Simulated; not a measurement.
# CsS seen along its three axes

CsS in the orthorhombic space group Immm; a = 5.119 Å, b = 7.249 Å and c = 8.808 Å. The picture shows the structure after relaxing cell and atoms with PBEsol.

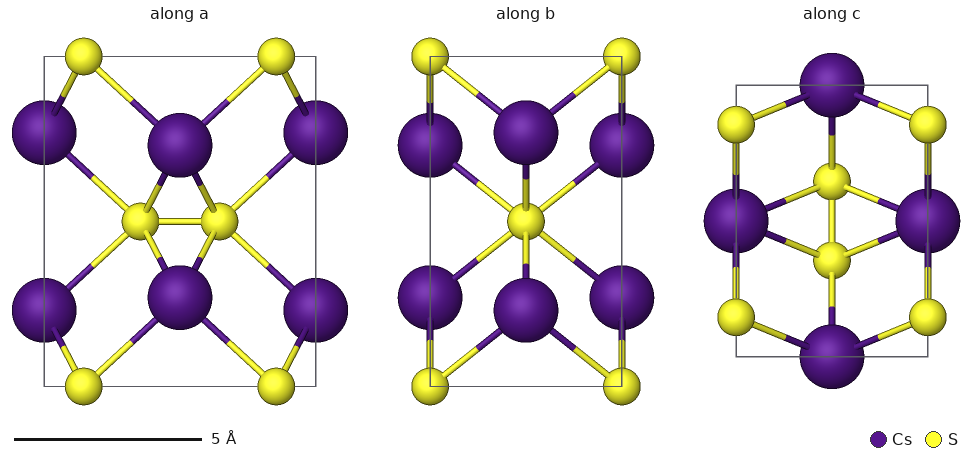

All three outlines are rectangles: b and c (7.25 by 8.81 Å) down a, a and c (5.12 by 8.81 Å) down b and a and b (5.12 by 7.25 Å) down c.

Atoms that lie behind one another merge in such a view: the 18 balls drawn show at 12 places down a, 11 places down b and 10 places down c.

Whether CsS takes this structure at room conditions isn't tested here.

The run (cell relaxation, PBEsol, CsS, 4 atoms, k-mesh 6×6×6, cutoff 420 eV) took 2.1 min on 1 thread of Arm Neoverse N1, shared host.
